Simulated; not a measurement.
**Where Sb_B puts its levels in the gap of BP (F-43m)**

Aim: at which Fermi levels does Sb_B in BP (F-43m) change its charge? The model is a cell of 54 host atoms with 1 B taken out and 1 Sb put in.

Calculated with an electronic-structure code; place-levels on r2SCAN runs: charge-transition levels and formation energies with image-charge correction and potential alignment at the atomic sites; PAW set soft_1.

### 1. The structure

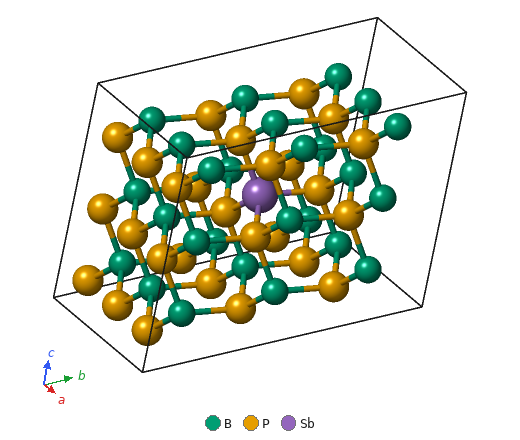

Start, viewed slightly off an axis; boron teal, phosphorus orange, antimony purple.

The cell holds 54 atoms: 26 B, 27 P and 1 Sb. Its edges and angles: a = 9.623 Å, b = 9.623 Å, c = 9.623 Å, α = 60.0°, β = 60.0°, γ = 60.0°. It derives from BP (space group F-43m). Nearest the centre at fractional (0.667, 0.333, 0.667): Sb47 at 0.00 Å, P22 at 1.96 Å, P40 at 1.96 Å, P24 at 1.96 Å, P28 at 1.96 Å, B41 at 3.21 Å, B35 at 3.21 Å, B29 at 3.21 Å.

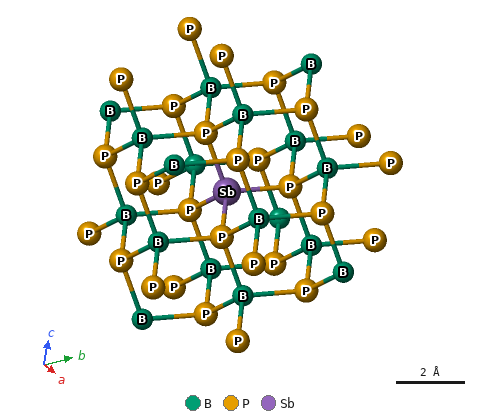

The atoms within 5 Å of the centre.

Coordinates:

```xyz
54
Lattice="0.0000 6.8046 6.8046 6.8046 0.0000 6.8046 6.8046 6.8046 0.0000" Properties=species:S:1:pos:R:3 pbc="T T T"
B     0.0000    0.0000    0.0000
P     3.4023    3.4023    3.4023
B     2.2682    2.2682    0.0000
P     5.6705    5.6705    3.4023
B     4.5364    4.5364    0.0000
P     7.9386    7.9386    3.4023
B     2.2682    0.0000    2.2682
P     5.6705    3.4023    5.6705
B     4.5364    2.2682    2.2682
P     7.9386    5.6705    5.6705
B     6.8046    4.5364    2.2682
P    10.2068    7.9386    5.6705
B     4.5364    0.0000    4.5364
P     7.9386    3.4023    7.9386
B     6.8046    2.2682    4.5364
P    10.2068    5.6705    7.9386
B     9.0727    4.5364    4.5364
P    12.4750    7.9386    7.9386
B     0.0000    2.2682    2.2682
P     3.4023    5.6705    5.6705
B     2.2682    4.5364    2.2682
P     5.6705    7.9386    5.6705
B     4.5364    6.8046    2.2682
P     7.9386   10.2068    5.6705
B     2.2682    2.2682    4.5364
P     5.6705    5.6705    7.9386
B     4.5364    4.5364    4.5364
P     7.9386    7.9386    7.9386
B     6.8046    6.8046    4.5364
P    10.2068   10.2068    7.9386
B     4.5364    2.2682    6.8046
P     7.9386    5.6705   10.2068
B     6.8046    4.5364    6.8046
P    10.2068    7.9386   10.2068
B     9.0727    6.8046    6.8046
P    12.4750   10.2068   10.2068
B     0.0000    4.5364    4.5364
P     3.4023    7.9386    7.9386
B     2.2682    6.8046    4.5364
P     5.6705   10.2068    7.9386
B     4.5364    9.0727    4.5364
P     7.9386   12.4750    7.9386
B     2.2682    4.5364    6.8046
P     5.6705    7.9386   10.2068
B     4.5364    6.8046    6.8046
P     7.9386   10.2068   10.2068
Sb    6.8046    9.0727    6.8046
P    10.2068   12.4750   10.2068
B     4.5364    4.5364    9.0727
P     7.9386    7.9386   12.4750
B     6.8046    6.8046    9.0727
P    10.2068   10.2068   12.4750
B     9.0727    9.0727    9.0727
P    12.4750   12.4750   12.4750
```

Screening for the image-charge correction: ε∞ = 9.31, ε0 = 9.42, computed on the host (DFPT, PBEsol, on the r2SCAN cell), and a cell off the functional's own equilibrium shifts the ionic part.

The cell's shortest repeat is 9.6 Å.

### 2. What was run first

Levels follow from differences of total energies between charge states, each relaxed by itself.

Each atom starts 0.05 Å or so off its site in a random direction: a symmetric start keeps its symmetry, and would miss off-centre moves and Jahn–Teller distortions. Forces are taken on a 2×2×2 shifted mesh. The cell holds 1 electron more than the neutral one, with a uniform background that keeps it neutral on the whole. The electron count is odd, so at least one spin is unpaired; this run locks the moment at 1 μB.

The sampling was tested on the host first: at the k-points planned (1x1x1 shifted 0.25 0.25 0.25) its energy lies 0.152 eV an atom from the dense-mesh value, so the final energies take a denser sampling.

One of the inputs; charge, spin and start change from state to state.

qm1_M1.relax/input.yaml

```yaml
crystal:
  lattice:
    - [0.0, 2.26818541, 2.26818541]
    - [2.26818541, 0.0, 2.26818541]
    - [2.26818541, 2.26818541, 0.0]
  atoms:
    - { symbol: B, position: [0.0, 0.0, 0.0] }
    - { symbol: P, position: [0.75, 0.75, 0.75] }
  supercell: [3, 3, 3]
  defects: [{ substitution: { at: 46, symbol: Sb } }]
total_charge: -1
basis:
  ecutwfc: 500
  xc_grid: 2
hamiltonian:
  xc: r2scan
  pseudopotentials: { kind: paw, paw: { folder: soft_1 } }
kpoints:
  mp_grid: { grid: [2, 2, 2], shift: [0.5, 0.5, 0.5] }
magnetization:
  spin_polarized: true
  initial_magnetization: 1
  spin_locking: { lock_magnetization: hard }
scf:
  occupations: { method: fixed }
  max_iter: 100
output:
  forces: true
  charged_corrections: { epsilon: 9.31, static_epsilon: 9.42 }
relax:
  f_tol: 0.02
  max_steps: 80
  random_displacement: { amplitude: 0.05, seed: 2409 }
checkpoint:
  write: "../qm1_M1.relax.run"
  compress: false
  write_wavefunctions: true
  write_every: 100000
```

The run is started by

```bash
> dft run input.yaml --threads 4 --pin off --max-ram 7536MiB --backend cpu --events-out ev --progress --plain --runs-dir out
```

The run of this state that the levels use, under r2SCAN:

qm1_M1.point/input.yaml

```yaml
crystal:
  checkpoint: "../qm1_M1.relax.run"
  host: checkpoint
total_charge: -1
basis:
  ecutwfc: 500
  xc_grid: 2
hamiltonian:
  xc: r2scan
  pseudopotentials: { kind: paw, paw: { folder: soft_1 } }
kpoints:
  mp_grid: { grid: [2, 2, 2], shift: [0.5, 0.5, 0.5] }
magnetization:
  spin_polarized: true
  initial_magnetization: 1
  spin_locking: { lock_magnetization: hard }
scf:
  occupations: { method: fixed }
  max_iter: 100
output:
  forces: true
  eigenvalues: true
  charged_corrections:
    epsilon: 9.31
    static_epsilon: 9.42
    defect_position: [0.666667, 0.333333, 0.666667]
  eigenstates: { localisation: true }
  populations: true
  efg: {}
checkpoint:
  read: "../qm1_M1.relax.run"
  write: "../qm1_M1.point.run"
  compress: false
  write_wavefunctions: false
  write_every: 100000
```

Relaxations under r2SCAN at a 2×2×2 shifted mesh; times on 4 threads of Intel Xeon Platinum 8488C (Sapphire Rapids), shared host:

```
charge  moment (μB)  occupations    outcome  steps  largest displacement against the far atoms (Å)     time
    −1            1        fixed  converged     42                                            0.63   19 min
     0            0        fixed  converged      7                                            0.41  1.7 min
    +1            1        fixed  converged      5                                            0.38  4.5 min
    +2            0        fixed  converged      6                                            0.36     91 s
     0            2        fixed  converged     10                                            0.43  5.8 min
```

Single points under r2SCAN at a 2×2×2 shifted mesh; times on 4 threads of Intel Xeon Platinum 8488C (Sapphire Rapids), shared host:

```
charge  moment (μB)  occupations    outcome  time
    −1            1        fixed  converged  32 s
     0            0        fixed  converged  21 s
    +1            1        fixed  converged  33 s
    +2            0        fixed  converged  16 s
     0            2        fixed  converged  39 s
```

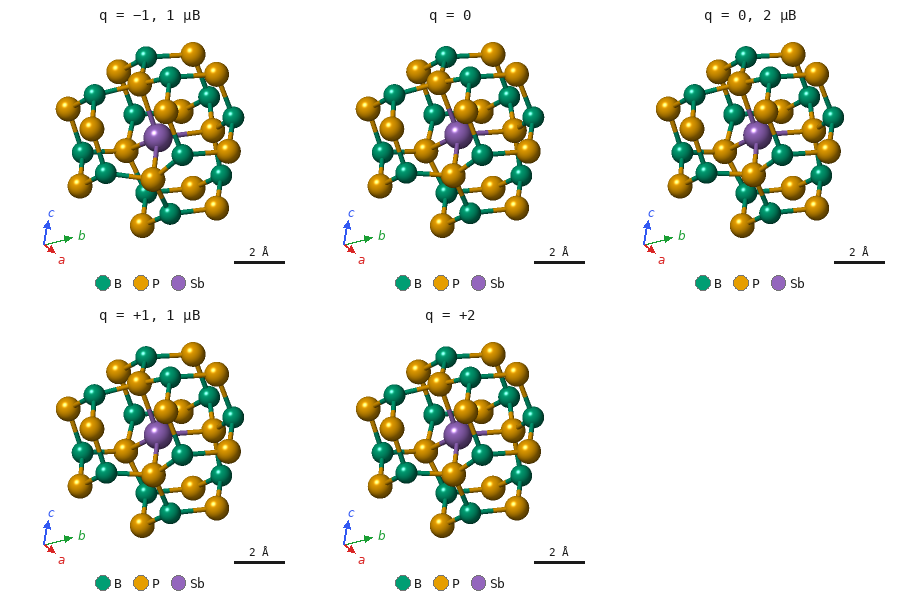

The structures near the centre after relaxation with r2SCAN, by charge.

Distances (Å) from Sb47 to the nearest atoms after relaxation with r2SCAN:

```
charge  moment (μB)      1.      2.      3.      4.      5.      6.
    −1            1  P 2.36  P 2.36  P 2.37  P 2.42  B 3.13  B 3.15
     0            0  P 2.35  P 2.35  P 2.35  P 2.36  B 3.22  B 3.22
     0            2  P 2.34  P 2.34  P 2.35  P 2.37  B 3.25  B 3.25
    +1            1  P 2.33  P 2.33  P 2.33  P 2.34  B 3.24  B 3.24
    +2            0  P 2.31  P 2.31  P 2.31  P 2.31  B 3.26  B 3.26
```

### 3. Levels against the band edges, r2SCAN

A charged cell interacts with its images and the background, and its potential has another zero than the host's. place-levels removes the first by a point-charge model, screened by the static dielectric constant since the ions have relaxed around the charge, and the second by comparing potentials at atoms far from the defect.

The host is a run of the defect-free crystal in the same cutoffs, grids and k-points, so that basis and sampling errors cancel in part in the differences. The host is run in a cell of 2 atoms on a matching mesh. Its band edges are searched through the zone by a band path, so the gap is smaller than, or equal to, that on the mesh. Chemical potentials are energies per atom of B (alpha-rhombohedral (B12)) and Sb (A7 rhombohedral), run with the same functional and cutoff.

levels.point.yaml

```yaml
host:
  run: host.point.run
states: [qm1_M1.point.run, q0.point.run, qp1_M1.point.run, qp2.point.run, q0_M2.point.run]
geometry_from:
  qm1_M1.point.run: qm1_M1.relax.run
  q0.point.run: q0.relax.run
  qp1_M1.point.run: qp1_M1.relax.run
  qp2.point.run: qp2.relax.run
  q0_M2.point.run: q0_M2.relax.run
  host.point.run: host.relax.run
chemical_potentials:
  B:
    energy: -156.554104
    dataset: <sha256 of the dataset>
  Sb:
    energy: -6499.197686
    dataset: <sha256 of the dataset>
epsilon: 9.31
static_epsilon: 9.42
vertical:
  - { from: qm1_M1.point.run, to: qm1_M1.point_neutral.run }
  - { from: qp1_M1.point.run, to: qp1_M1.point_neutral.run }
  - { from: qp2.point.run, to: qp2.point_neutral.run }
```

The run is started by

```bash
> dft place-levels levels.point.yaml -- --threads 4 --pin off --max-ram 7536MiB
```

Numbers of over 12 decimals in the logs are rounded to 6 here.

What it wrote:

```text
[... repeated set-up lines and file paths are left out, and long positions are rounded to six places ...]
(+2/+1) 0.652 eV above the valence edge, 0.756 eV under the conduction edge
(+1/0) 1.084 eV above the valence edge, 0.323 eV under the conduction edge
(0/-1) 1.529 eV above the valence edge (+2.107 eV without the band-filling correction), in the conduction band
formation energy of charge +2: +5.494 eV with the Fermi level at the valence edge
formation energy of charge +1: +6.145 eV with the Fermi level at the valence edge
formation energy of charge 0: +7.229 eV with the Fermi level at the valence edge
formation energy of charge -1: +8.758 eV with the Fermi level at the valence edge
vertical -1 to 0: no energy, since no alignment is typed
  the change from vertical[0].from (qm1_M1.point.run) to vertical[0].to (qm1_M1.point_neutral.run): by its potential at epsilon 9.31 it stands at 0.456 0.247 0.580, with an rms radius of about 4.3 Å (3.0 2.1 2.1 Å across the planes of the cell's vectors); [...]
vertical +1 to 0: no energy, since no alignment is typed
[...]
of states[2] (qp1_M1.point.run): it parts from the run at its places by a charge that spreads by about 2.3 Å along one vector (1.4 Å or more is wide), by its potential at epsilon 9.31, taken for that of held ions (one typed too small widens it), where the [...]
  of states[0] (qm1_M1.point.run): it parts from the run at its places by a charge that spreads by about 3 Å along one vector (1.4 Å or more is wide), by its potential at epsilon 9.31, taken for that of held ions (one typed too small widens it), where the [...]
  of states[4] (q0_M2.point.run): its moments are held at its close (magnetization.spin_locking), by a field of 0.298 eV a Bohr magneton, and its energy and levels are of the state that this holds: a run that lets them go can end lower; band_overlap_at_count; [...]
  of vertical[0].from (qm1_M1.point.run): band_overlap_at_count; stability_check_not_made; of the run under geometry_from: band_overlap_at_count; [...]
  of vertical[1].from (qp1_M1.point.run): stability_check_not_made; [...]
  of vertical[2].from (qp2.point.run): it parts from the run at its places by a charge that spreads by about 2.2 Å along one vector (1.4 Å or more is wide), by its potential at epsilon 9.31, taken for that of held ions (one typed too small widens it), where [...]
```

It took 0.43 s on 4 threads of Intel Xeon Platinum 8488C (Sapphire Rapids), shared host.

Levels between the charges placed, in eV above the valence top:

```
        gap (eV)  (+2/+1)  (+1/0)  (0/−1)
r2SCAN      1.41     0.65    1.08    1.53
```

Corrections by state:

```
charge  moment (μB)  image terms and alignment (eV)  band filling (eV)  ε used  over the lowest of its charge, as the program ranks them, band filling apart (eV)
    +2          0.0                           1.889                  -    9.42                                                                              0.000
    +1          1.0                           0.744                  -    9.42                                                                              0.000
     0          0.0                           0.000                  -       -                                                                              0.000
    −1          1.0                          -0.356             -0.578    9.42                                                                              0.000
     0          2.0                           0.000                  -       -                                                                              0.622
```

The charged structures listed were also run neutral, and place-levels reads from each pair, by the potential or the spins, how wide the charge is by which they differ; that can be the carrier of either run.

```
charge  rms radius (Å)  spread where it is widest against the cell (Å)  wide from (Å)  reading
    +2             3.8                                            2.20           1.36     wide
    +1             4.0                                            2.29           1.36     wide
    −1             4.3                                            3.03           1.36     wide
```

The neutral runs of these pairs need not share the spin of the lowest neutral state, and very wide values only mean spread over the cell.

From the program's caveats on the states, each cut to its opening words:

- charge +2: it parts from the run at its places by a charge that spreads by about 2.2 Å along one vector (1.4 Å or more is wide), by its potential at epsilon 9.31, taken [...]
- charge +2: its alignment with the host at atomic sites is doubtful: the mean over the far sites moves by -0.0939 eV from their farther parts to their nearer, more than [...]
- charge +1 (1 μB): it parts from the run at its places by a charge that spreads by about 2.3 Å along one vector (1.4 Å or more is wide), by its potential at epsilon 9.31, taken [...]
- charge +1 (1 μB), −1 (1 μB), 0 (2 μB): flagged: stability check not made
- charge −1 (1 μB): it parts from the run at its places by a charge that spreads by about 3 Å along one vector (1.4 Å or more is wide), by its potential at epsilon 9.31, taken for [...]
- charge −1 (1 μB): a band-filling correction moves a carrier to the host's band edge, which changes its energy by -0.578 eV
- charge −1 (1 μB), 0 (2 μB): filled levels lie above empty ones at the fixed electron count
- charge 0 (2 μB): its moments are held at its close (magnetization.spin_locking), by a field of 0.298 eV a Bohr magneton, and its energy and levels are of the state that this [...]

The host's formation energy from the elements is -0.484 eV per atom; it sets how far the chemical potentials can move.

Limit set by the element alone; other compounds of these elements are not counted. Chemical potentials from the elements' reference states: B 0.00 eV, P -0.97 eV, Sb 0.00 eV. Formation energies (B-rich), with the Fermi level at the valence top and at the conduction bottom (gap 1.41 eV):

```
charge  at valence top (eV)  at conduction bottom (eV)  correction included (eV)
    +2                 5.49                       8.31                      1.89
    +1                 6.15                       7.55                      0.74
     0                 7.23                       7.23                      0.00
    −1                 8.76                       7.35                     -0.93
```

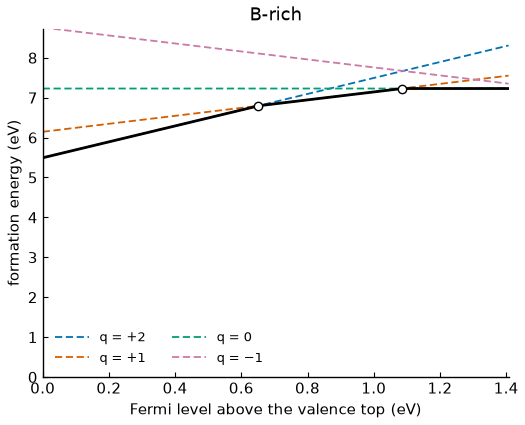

Formation energy against Fermi level; the thick line follows the lowest charge state and circles mark the transition levels.

Limit set by the element alone; other compounds of these elements are not counted. Chemical potentials from the elements' reference states: P 0.00 eV, B -0.97 eV, Sb 0.00 eV. Formation energies (P-rich), with the Fermi level at the valence top and at the conduction bottom (gap 1.41 eV):

```
charge  at valence top (eV)  at conduction bottom (eV)  correction included (eV)
    +2                 4.53                       7.34                      1.89
    +1                 5.18                       6.58                      0.74
     0                 6.26                       6.26                      0.00
    −1                 7.79                       6.38                     -0.93
```

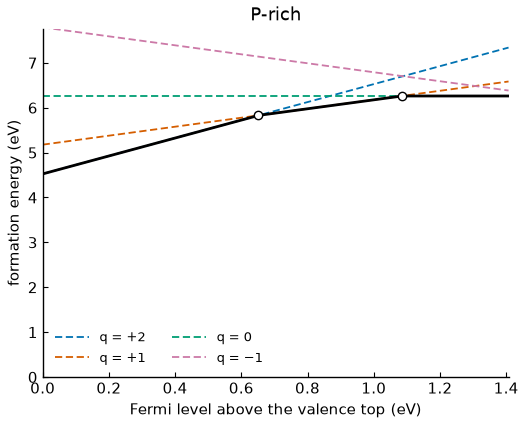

Formation energy against Fermi level; the thick line follows the lowest charge state and circles mark the transition levels.

The charge transition levels (eV, zero at the valence-band top of the host):

```
      conduction bottom  valence top
Sb_B               1.41         0.00
```

```
        level  energy (eV)
Sb_B  (+2/+1)         0.65
Sb_B   (+1/0)         1.08
Sb_B   (0/−1)         1.53
```

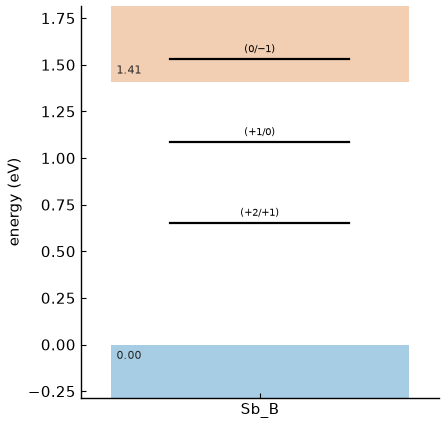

Charge transition levels. Shaded: valence and conduction bands.

### 4. Outcome

- gap of the host: 1.41 eV (r2SCAN)
- level (plus 2/plus 1): 0.65 eV above the valence top
- level (plus 1/0): 1.08 eV above the valence top
- level (0/minus 1): 1.53 eV above the valence top, past the conduction bottom (2.11 eV above the valence top without the band-filling term)
- lowest of the charges placed, just above the valence top (0.02 eV): +2
- lowest of the charges placed, just below the conduction bottom (0.02 eV): 0
- lowest formation energy at mid-gap of the charges run, B-rich: 6.85 eV
- lowest formation energy at mid-gap of the charges run, P-rich: 5.88 eV

**Reading.** Of the charges placed (−1, 0, +1 and +2), the lowest changes at 0.65 eV (+2/+1) and 1.08 eV (+1/0) above the valence top, in a gap of 1.41 eV. (+2/+1) and (+1/0) lie nearer to a band edge than the share of the finite-size correction in them (1.14 and 0.74 eV), and that correction holds for a localised charge alone. Charges above +2 were not placed, so these runs say nothing of levels that involve them. States placed: +2 at 0 μB; +1 at 1 μB; 0 at 0 μB and 2 μB; −1 at 1 μB. Other spin states or structures, where not listed, weren't placed. The program finds carriers beyond a band edge of the host and adds a band-filling term at charge −1 (-0.58 eV); steps to such a charge show no bound level, and a defect level inside a band would be read the same way. Corrections reach 1.9 eV, so the cell is small for these charges and their levels are rough. Sb is taken at its element; compounds, which aren't counted here, bound the chemical potentials and would shift these formation energies. The program doubts the alignment of potentials for at least one state, a sign that the cell is small. Keep in mind: r2SCAN makes the gap too small and tends to spread out bound carriers; spin–orbit coupling, which can matter with heavy atoms, is left out.

[Logs are printed without paths, hosts, clocks, repeated set-up lines and the standing remarks that a program may print on its own settings, such as how far it seeks lower states.]

[Hosts, paths, dates, database ids (printed as entryN), source tags and the programs' standing remarks are cut or masked in the printed files.]

[Where a table of states has a column of steps, it counts the stored structures, which are thinned; the runs took as many ionic steps or more.]

[A defect's name tells the site on which it was built; relaxed atoms can leave that site.]

[For some hosts the program warned that the k-mesh of the response run may be too coarse for force constants and the static dielectric constant; such warnings are not shown here.]
